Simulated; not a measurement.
Single-point calculation of CaNiN

The run: single-point calculation of CaNiN (6 atoms in the cell). Method and program: DFT PBE, scalar-relativistic, plane waves, PAW, no spin polarisation.

The structure derives from an entry of the Crystallography Open Database. It belongs to a series of runs on one base structure; here: volume nm: 1.12 V/V0. Figures and captions count atoms from 1; the log counts them from 0 in places.

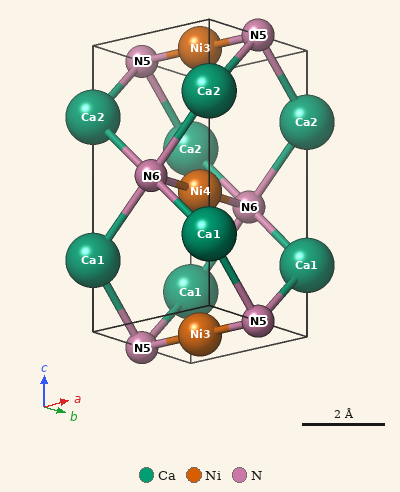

The input geometry (ball-and-stick view of the cell of the calculation, seen at an oblique angle; atoms are numbered from 1 in the order of the input). Near neighbours in the crystal (not all of them lie inside the picture): Ca has 4 N at 2.60 Å; Ni has 2 N at 1.86 Å; N has 4 Ca at 2.60 Å and 2 Ni at 1.86 Å.

Results in brief:

- outcome: converged
- space group (tolerance 0.01 Å): P4₂/mmc (131)
- electrons treated: 66
- free energy: −16084.7472 eV
- Fermi energy: 8.990 eV
- gap on the k-point mesh: none (metallic)
- pressure: −10.73 GPa
- largest force (length of the vector): under 0.001 eV/Å
- hardware: 1 thread of Arm Neoverse V1, 24 GiB of memory available, shared host
- wall time: 24 s
- peak memory: 0.49 GiB

Remarks:

The run has no spin polarisation, so a magnetic state may lie lower. The cell is under a tension of 10.7 GPa at this level, so it is not at its equilibrium volume.

Input file:
```yaml
crystal:
  lattice:
    - [3.7187604259, 0.0, 0.0]
    - [0.0, 3.7187604259, 0.0]
    - [0.0, 0.0, 7.2794613313]
  atoms:
    - { symbol: Ca, position: [0.0, 0.0, 0.25] }
    - { symbol: Ca, position: [0.0, 0.0, 0.75] }
    - { symbol: Ni, position: [0.5, 0.5, 0.0] }
    - { symbol: Ni, position: [0.5, 0.5, 0.5] }
    - { symbol: "N", position: [0.0, 0.5, 0.0] }
    - { symbol: "N", position: [0.5, 0.0, 0.5] }
basis:
  ecutwfc: 420
kpoints:
  mp_grid: { grid: [10, 10, 6] }
hamiltonian:
  xc: pbe
scf:
  occupations: { method: gaussian, width: 0.1 }
  lower_state_search: "off"
output:
  forces: true
  stress: true
  eigenvalues: true
  write_density: true
  write_potential: true
  elf: true
  volumetric_format: npy
```

Command:
```bash
dft run input.yaml --threads 1 --pin off --max-ram 2560MiB --backend cpu --events-out ev --progress --plain --runs-dir out
```

What the program printed:
```
Engine: dft, aarch64-unknown-linux-gnu
Pseudopotentials: kind: paw
Pseudopotential: Ca, paw, valence charge 10, recommended cutoff 420 eV (normal), Ca.paw
Pseudopotential: Ni, paw, valence charge 18, recommended cutoff 420 eV (normal), Ni.paw
Pseudopotential: N, paw, valence charge 5, recommended cutoff 420 eV (normal), N.paw
Functional definition: PBE
  parameter kappa = 0.804
  parameter beta = 0.06672455060314922
  exchange = pbe_x(kappa = kappa, mu = beta*pi^2/3)
  correlation = pbe_c(beta = beta)
Crystal: 6 atoms, lattice volume = 100.669 Å³
Basis set: ecut = 420 eV, 1985 PW (Γ), exchange–correlation on 50×50×100 points (8 copies of the dense FFT grid, shifted against one another)
Bands: 40, of which v1, the nominal top of the filled ones, is band 33 counted from 1 (32 counted from 0)
Symmetry: 16 space group operations
Space group: P42/mmc (ITA 131), of the structure as read, at distance tolerance 4.7e-5 Å
k-points: 84 of 600
Non-local potential: Ca, projectors of the file, l = 0: 3, l = 1: 2, l = 2: 2
Non-local potential: Ni, projectors of the file, l = 0: 3, l = 1: 2, l = 2: 3, l = 3: 1
Non-local potential: N, projectors of the file, l = 0: 2, l = 1: 2, l = 2: 1
PAW form: soft (Blöchl's): semilocal exchange-correlation on the pseudo side does not see the compensation charge
PAW one-centre angular grid: Ca, 110 points (default); XC on 64 Gauss nodes
PAW one-centre angular grid: Ni, 590 points (default); XC on 64 Gauss nodes
PAW one-centre angular grid: N, 110 points (default); XC on 64 Gauss nodes
Initial density: superposition of atomic densities (neutral atoms: chi_scale 0, normalization atom), corrected by the library's trained network
Initial wavefunctions: pseudopotential atomic-orbital guess
Functional: x = pbe(κ = 0.804, μ = 0.2195149727645171), c = pbe(β = 0.06672455060314922)
SCF iter   1: F=—  HF=-16084.748554 eV  |F-HF|=—  |Δ(HF+E_count)|=         —  Δρ=6.10e-3  dr2=2.51e-2  ethr=1.77e-3  ⟨swp⟩=8.8  Hψ=15210  notcnv=0  defer=5
preconditioner: auto → Kerker (q_TF=auto, 2.543 Å⁻¹)  [metal: Δε(μ)=0.010 eV  Ē_g=11.088 eV  σ=0.100 eV  W_gap=0.06  n_scr=36 (ndim 8)  ℏωp=25.1 eV  f_vac=0.000  D(μ)=3.05/eV (n_scr^D=16)]
SCF iter   2: F=—  HF=-16084.747312 eV  |F-HF|=—  |Δ(HF+E_count)|=   1.24e-3  Δρ=1.51e-3  dr2=1.63e-3  ethr=3.81e-5  ⟨swp⟩=1.6  Hψ=4413  notcnv=0  defer=6
SCF iter   3: F=—  HF=-16084.747103 eV  |F-HF|=—  |Δ(HF+E_count)|=   2.09e-4  Δρ=8.23e-4  dr2=7.58e-4  ethr=2.48e-6  ⟨swp⟩=2.1  Hψ=5442  notcnv=0  defer=6
SCF iter   4: F=—  HF=-16084.747072 eV  |F-HF|=—  |Δ(HF+E_count)|=   3.12e-5  Δρ=2.45e-4  dr2=1.12e-4  ethr=1.15e-6  ⟨swp⟩=1.3  Hψ=3255  notcnv=0  defer=6
SCF iter   5: F=—  HF=-16084.747071 eV  |F-HF|=—  |Δ(HF+E_count)|=   2.57e-7  Δρ=1.34e-4  dr2=1.64e-5  ethr=1.70e-7  ⟨swp⟩=2.1  Hψ=4426  notcnv=0  defer=6
SCF iter   6: F=—  HF=-16084.747207 eV  |F-HF|=—  |Δ(HF+E_count)|=   1.36e-4  Δρ=2.98e-5  dr2=1.05e-6  ethr=2.48e-8  ⟨swp⟩=2.0  Hψ=4438  notcnv=0  defer=6
SCF iter   7: F=—  HF=-16084.747207 eV  |F-HF|=—  |Δ(HF+E_count)|=   8.81e-8  Δρ=1.18e-5  dr2=1.41e-7  ethr=1.58e-9  ⟨swp⟩=2.1  Hψ=5031  notcnv=0  defer=6
SCF iter   8: F=-16084.747207 eV  HF=-16084.747207 eV  |F-HF|=1.58e-9  |Δ(HF+E_count)|=   6.48e-9  Δρ=2.95e-6  dr2=1.26e-8  ethr=1.52e-10  ⟨swp⟩=12.1  Hψ=23019  notcnv=0
SCF 1 converged in 8 iterations: F = -16084.747207 eV  dr2 = 1.26e-8
  greatest PAW one-centre occupation: 1.001 electrons in one spin orbital (limit 2), on the Ni atom at site 2 (counted from 0), in its partial waves of l = 1
SCF converged after 8 iterations
Free energy (F): -16084.747207 eV
Harris-Foulkes:  -16084.747207 eV  (|F-HF|=1.58e-9)
Internal energy: -16084.732052 eV  (E = F + TS)
E sigma→0 (E₀):  -16084.739630 eV
Entropy (-TS):   -0.015156 eV (-2.526 meV/atom)
Fermi energy:    8.990028 eV
--- Per-component energies (eV) ---
  E_band       = -1128.287576
  E_kinetic    = 1370.096198
  E_local      = -11439.275580  (includes V_loc(G=0)·N_el)
  E_nonlocal   = 1489.100201
  E_hartree    = 4688.901611
  E_xc         = -560.623395
  E_vxc        = -708.808821  (∫ρ·V_xc dr)
  E_paw        = -5229.668205  (= ΣΔE_a)
  E_vpaw       = -1217.210469  (= ΣTr[D̂ρ^β])
  E_aug_tail   = 0.001104  (compensation charges beyond the density's cutoff)
  E_ewald      = -6403.263985
  E_smearing   = -0.015156  (= −TS)
  E_closure    = -0.000000  (closes the sum)
  Σ components = -16084.747207   (vs F -16084.747207, Δ=0.00e0)
--- Forces (eV/Å), atoms counted from 1 ---
  atom   1  Ca     0.00000000     0.00000000    -0.00000000
  atom   2  Ca     0.00000000     0.00000000     0.00000000
  atom   3  Ni     0.00000000    -0.00000000     0.00000000
  atom   4  Ni     0.00000000     0.00000000     0.00000000
  atom   5  N      0.00000000     0.00000000     0.00000000
  atom   6  N     -0.00000000     0.00000000     0.00000000
  max |Σ_I F_I| component: 1.33e-28 eV/Å
--- Stress (GPa, compression-positive) ---
      -12.777283       0.000000       0.000000
        0.000000     -12.777283       0.000000
        0.000000       0.000000      -6.637318
  P = ⅓ Tr σ = -10.7306 GPa (-107.306 kbar)
--- Band table (eV; the first three rows and the last of 84) ---
  k-point 0: bands = ["-94.1499", "-94.1499", "-55.0930", "-55.0930", "-54.2692", "-54.2684", "-54.2675", "-54.2675", "-31.4849", "-31.4712", "-12.6353", "-12.4814", "-12.4814", "-12.4600", "-12.4600", "-12.3979", "-5.3269", "-4.9919", "4.9414", "5.7023", "6.0459", "6.0459", "6.4652", "6.7001", "6.7001", "6.7887", "7.1848", "7.1848", "7.2303", "7.2825", "7.3414", "7.7849", "7.7849", "7.9568", "10.0829", "10.6264", "11.4963", "11.9630", "12.5848", "14.2308"]
  k-point 1: bands = ["-94.1499", "-94.1499", "-55.0930", "-55.0930", "-54.2691", "-54.2685", "-54.2675", "-54.2675", "-31.4840", "-31.4722", "-12.6200", "-12.4801", "-12.4801", "-12.4614", "-12.4614", "-12.4144", "-5.3040", "-5.0140", "4.9573", "5.5634", "6.0527", "6.0527", "6.6210", "6.6921", "6.6921", "6.8249", "7.1872", "7.1872", "7.2338", "7.2790", "7.3572", "7.7835", "7.7835", "7.9150", "10.1290", "10.6842", "11.3204", "11.8500", "12.6686", "14.1290"]
  k-point 2: bands = ["-94.1499", "-94.1499", "-55.0930", "-55.0930", "-54.2690", "-54.2686", "-54.2675", "-54.2675", "-31.4815", "-31.4747", "-12.5777", "-12.4766", "-12.4766", "-12.4649", "-12.4649", "-12.4590", "-5.2419", "-5.0745", "5.0163", "5.3298", "6.0666", "6.0666", "6.6757", "6.6757", "6.8579", "6.9029", "7.1918", "7.1918", "7.2433", "7.2694", "7.4298", "7.7807", "7.7807", "7.7901", "10.2763", "10.8171", "10.9878", "11.5467", "12.9491", "13.9107"]
  k-point 83: bands = ["-94.1499", "-94.1499", "-55.0934", "-55.0934", "-54.2687", "-54.2687", "-54.2679", "-54.2679", "-31.4585", "-31.4585", "-12.6213", "-12.6213", "-12.5939", "-12.5939", "-12.4524", "-12.4524", "-4.3970", "-4.3970", "3.1060", "3.1060", "4.7387", "4.7387", "5.0856", "5.0856", "7.2480", "7.2480", "7.5707", "7.5707", "8.1320", "8.1320", "9.2073", "9.2073", "9.3403", "9.3403", "9.6765", "9.6765", "11.7974", "11.7974", "13.8796", "13.8796"]
```

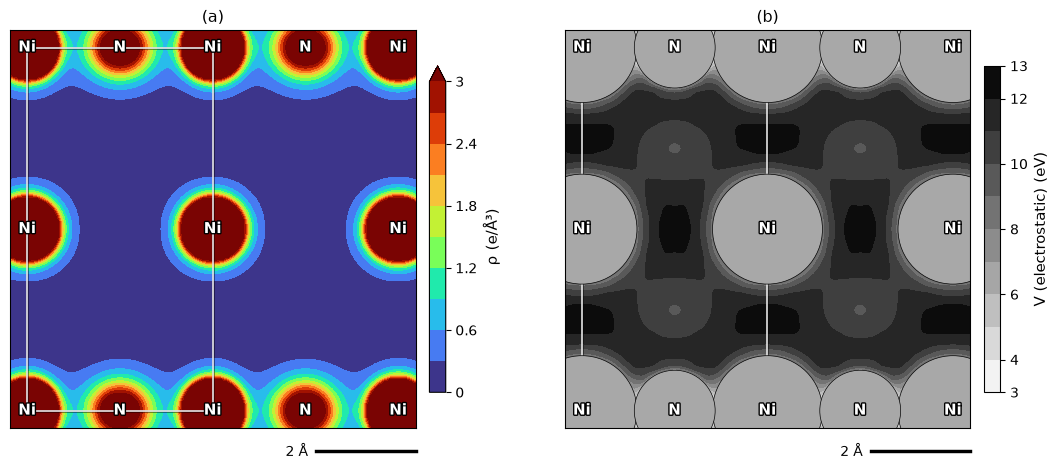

(a) valence charge density (pseudo); (b) electrostatic potential energy of an electron on the (010) plane of the conventional cell. Grey discs, where drawn, cover atomic cores. Atoms in the plane: Ni and N. Ni–N (1.86 Å): the density is about 0.89 e/Å³ at the midpoint. Away from the nuclei the density in this plane falls to 0.04 e/Å³ at its lowest. Outside the cores the potential energy rises away from the atoms and is highest about 1.8 Å from the nearest atoms; outside the discs it spans about 9 eV, and its zero is arbitrary. Core electrons are frozen (PAW), so the fields are smoothed inside the atomic spheres.
